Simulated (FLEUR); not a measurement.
# A series of single points on HfC

System: HfC (Fm-3m, 2 atoms in the cell).
Method: Kohn-Sham DFT of a periodic cell, PBE, all-electron, no spin polarisation (FLEUR MaX-R8.1 (later development tree)).

The 7 runs differ only in the geometry, by an even scaling of the cell at fixed fractional positions. The structure derives from an entry of the Crystallography Open Database.

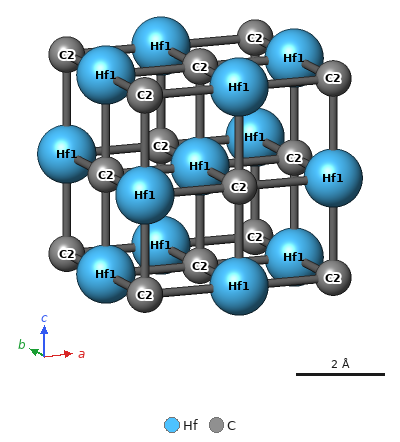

Figure 1. The structure of run 4 (ball-and-stick view of the cell 4 times as large as that of the calculation, set on its symmetry axes, seen slightly off an axis; atoms are numbered from 1 in the order of the input).

**Input of run 4**
```
<?xml version="1.0" encoding="UTF-8" standalone="no"?>
<fleurInput fleurInputVersion="0.39">
   <comment>
      HfC                                                                                                 
   </comment>
   <calculationSetup>
      <cutoffs Kmax="4.64" Gmax="14.4" GmaxXC="14.4" numbands="0"/>
      <scfLoop itmax="60" minDistance="0.00001" maxIterBroyd="15" imix="Anderson" alpha="0.05" precondParam="0.0" spinf="2.0" sdNocoIR="T"/>
      <coreElectrons ctail="T" frcor="F" kcrel="0" coretail_lmax="0"/>
      <xcFunctional name="pbe" relativisticCorrections="F"/>
      <magnetism jspins="1"/>
      <soc l_soc="F" theta="0.0" phi="0.0" spav="F"/>
      <expertModes spex="0" secvar="F"/>
      <geometryOptimization l_f="T" forcealpha="1.0" forcemix="BFGS" epsdisp="0.0005" epsforce="0.0002"/>
      <ldaU l_linMix="F" mixParam="0.05" spinf="1.0"/>
   </calculationSetup>
   <cell>
      <bzIntegration valenceElectrons="30.0" mode="hist" fermiSmearingEnergy="0.00183747">
         <kPointListSelection listName="default-1"/>
         <!-- k-points included here -->
         <xi:include xmlns:xi="http://www.w3.org/2001/XInclude" href="kpts.xml"> </xi:include>
      </bzIntegration>
      <!-- symmetry operations included here -->
      <xi:include xmlns:xi="http://www.w3.org/2001/XInclude" href="sym.xml"> </xi:include>
      <bulkLattice scale="1.0">
         <bravaisMatrix>
            <row-1>    0.0000000000000000     4.3936132396950001     4.3936132396950001</row-1>
            <row-2>    4.3936132396950001     0.0000000000000000     4.3936132396950001</row-2>
            <row-3>    4.3936132396950001     4.3936132396950001     0.0000000000000000</row-3>
         </bravaisMatrix>
      </bulkLattice>
   </cell>
   <atomSpecies>
      <species name="Hafnium (Hf)" element="Hf" atomicNumber="72">
         <mtSphere radius="2.44" gridPoints="829" logIncrement="0.016"/>
         <atomicCutoffs lmax="10" lnonsphr="8"/>
         <electronConfig flipSpins="F">
            <coreConfig>(1s1/2) (2s1/2) (2p1/2) (2p3/2) (3s1/2) (3p1/2) (3p3/2) (4s1/2) (3d3/2) (3d5/2) (4p1/2) (4p3/2) (4d3/2) (4d5/2)</coreConfig>
            <valenceConfig>(5s1/2) (5p1/2) (5p3/2) (6s1/2) (4f5/2) (4f7/2) (5d3/2) (5d5/2)</valenceConfig>
            <stateOccupation state="(5d3/2)" spinUp="0.400000" spinDown="0.400000"/>
            <stateOccupation state="(5d5/2)" spinUp="0.600000" spinDown="0.600000"/>
         </electronConfig>
         <energyParameters s="6" p="6" d="5" f="4"/>
         <lo type="SCLO" l="0" n="5" eDeriv="0"/>
         <lo type="SCLO" l="1" n="5" eDeriv="0"/>
         <lo type="SCLO" l="2" n="5" eDeriv="2"/>
         <lo type="SCLO" l="3" n="4" eDeriv="2"/>
      </species>
      <species name="Carbon (C)" element="C" atomicNumber="6">
         <mtSphere radius="1.51" gridPoints="517" logIncrement="0.02"/>
         <atomicCutoffs lmax="8" lnonsphr="6"/>
         <electronConfig flipSpins="F">
            <coreConfig>(1s1/2)</coreConfig>
            <valenceConfig>(2s1/2) (2p1/2) (2p3/2)</valenceConfig>
            <stateOccupation state="(2p1/2)" spinUp="0.333333" spinDown="0.333333"/>
            <stateOccupation state="(2p3/2)" spinUp="0.666667" spinDown="0.666667"/>
         </electronConfig>
         <energyParameters s="2" p="2" d="3" f="4"/>
         <lo type="SCLO" l="0" n="2" eDeriv="2"/>
         <lo type="SCLO" l="1" n="2" eDeriv="2"/>
         <lo type="SCLO" l="2" n="3" eDeriv="2"/>
      </species>
   </atomSpecies>
   <atomGroups>
      <atomGroup species="Hafnium (Hf)">
         <relPos label="                   1">1.000/2.000 1.000/2.000 1.000/2.000</relPos>
         <force calculate="T" relaxXYZ="TTT"/>
      </atomGroup>
      <atomGroup species="Carbon (C)">
         <relPos label="                   2">.0000000000 .0000000000 .0000000000</relPos>
         <force calculate="T" relaxXYZ="TTT"/>
      </atomGroup>
   </atomGroups>
   <output dos="F" band="F" slice="F">
      <checks vchk="F" cdinf="F"/>
      <bandDOS minEnergy="-.5*Htr" maxEnergy="0.5*Htr" sigma="0.015" storeEVData="T"/>
      <vacuumDOS vacdos="F" integ="F" star="F" nstars="0" locx1="0.0" locy1="0.0" locx2="0.0" locy2="0.0" nstm="0" tworkf="0.0"/>
      <unfoldingBand unfoldBand="F" supercellX="1" supercellY="1" supercellZ="1"/>
      <plotting iplot="0" polar="F">
         <plot TwoD="T" vec1="  1.0  0.0  0.0" vec2="  0.0  1.0  0.0" vec3="  0.0  0.0  1.0" zero="  0.0  0.0  0.0" file="plot"/>
      </plotting>
      <chargeDensitySlicing numkpt="0" minEigenval="0.0" maxEigenval="0.0" nnne="0" pallst="F"/>
      <specialOutput eonly="F"/>
      <moessbauerParams electricFieldGradient="T" isomerShift="T" coreHyperfine="T" valenceHyperfine="T"/>
      <magneticCircularDichroism mcd="F" energyLo="-10.0" energyUp="0.0"/>
   </output>
  <!-- We include the file relax.xml here to enable relaxations (see documentation) -->
  <xi:include xmlns:xi="http://www.w3.org/2001/XInclude" href="relax.xml"> <xi:fallback/> </xi:include>
</fleurInput>
```

Command:
```bash
inpgen -f crystal.txt -profile fastHighL; fleur_MPI
```

Lattice vectors (Å) and fractional positions of run 4:
```
   0.000000    2.325000    2.325000
   2.325000    0.000000    2.325000
   2.325000    2.325000    0.000000
Hf  0.500000  0.500000  0.500000
C   0.000000  0.000000  0.000000
```

Run 6 has the same physical settings and fractional positions; its lattice vectors (Å) are:
```
   0.000000    2.355596    2.355596
   2.355596    0.000000    2.355596
   2.355596    2.355596    0.000000
```

**Results, with one run withheld**

```tsv
run	volume per atom (Å³)	free energy per atom, from the lowest run given (meV)
1	11.814	38.29
2	12.065	16.77
3	12.317	4.32
4	12.568	0.00
5	12.819	3.06
6	13.071	?
7	13.322	28.58
```

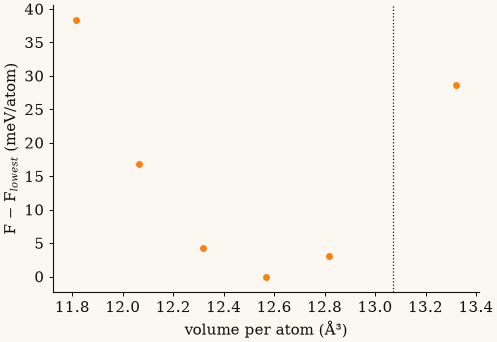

Figure 2. Free energy per atom of the runs given; the dotted line marks run 6.

Estimate the energy of run 6 from the others.

A cubic polynomial in V^(−2/3) (the Birch–Murnaghan form), fitted to the 6 runs given, misses them by at most 0.03 meV per atom. With x = V^(−2/3) − 0.18598 Å⁻², it reads F = 0.78749 + 1391.8 x + 6.0474e+05 x² + 1.2517e+05 x³ (meV per atom). At run 6 it gives 12.83 meV per atom, and the run itself gives 12.76. The fit has its minimum at 12.585 Å³ per atom, where V d²F/dV² gives 234 GPa: the bulk modulus at this level, since symmetry fixes the shape and the positions.

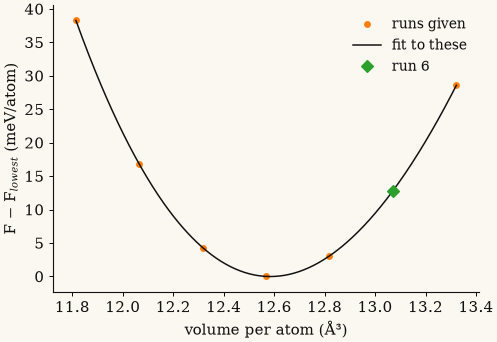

Figure 3. The fit and the withheld run.

**Output (run 6)**
```
Welcome to FLEUR        (www.flapw.de)
      MaX-Release 8.1          (www.max-centre.eu)

 ========== k-point set info ==========
 Selected k-point list: default-1
 k-point list type: mesh
 10 x 10 x 10
 Number of k points: 47

 ------------Calculation Setup---------------------------
 Number of MPI-tasks      :            1
 Number of PE/node        :            1
 Number of OMP-threads    :            1
 Most efficient MPI parallelization for:
           1          47
 Additional eigenvalue parallelization possible
 Number of basis functions:          363
 Approximate size of matrices (H+S) per k-point:         0.002 GB
 --------------------------------------------------------

 Iteration:     1   Distance:      23.55786336 me/bohr^3

 Iteration:     2   Distance:      19.65728069 me/bohr^3

 Iteration:     3   Distance:       7.29466781 me/bohr^3

 Iteration:     4   Distance:       4.96950332 me/bohr^3

 Iteration:     5   Distance:       3.54342839 me/bohr^3

 Iteration:     6   Distance:       0.38874804 me/bohr^3

 Iteration:     7   Distance:       0.42354458 me/bohr^3

 Iteration:     8   Distance:       0.05317202 me/bohr^3

 Iteration:     9   Distance:       0.04290461 me/bohr^3

 Iteration:    10   Distance:       0.00923307 me/bohr^3

 Iteration:    11   Distance:       0.00555031 me/bohr^3

 Iteration:    12   Distance:       0.00369598 me/bohr^3

 Iteration:    13   Distance:       0.00009190 me/bohr^3

 Iteration:    14   Distance:       0.00003702 me/bohr^3

 Iteration:    15   Distance:       0.00000611 me/bohr^3

 ********************************************************************
 Run finished successfully
 Stop message:
   all done
 ********************************************************************
```

Notes: Spin–orbit coupling is left out, which matters for Hf.

Wall-clock times with 2 atoms in the input: PBE equation of state (6 runs), 31 to 39 s each; PBE single point, 62 s. They ran on one thread of Arm Neoverse V1. Each time covers all that its run computed. The hosts were shared with other jobs, which can slow a run.
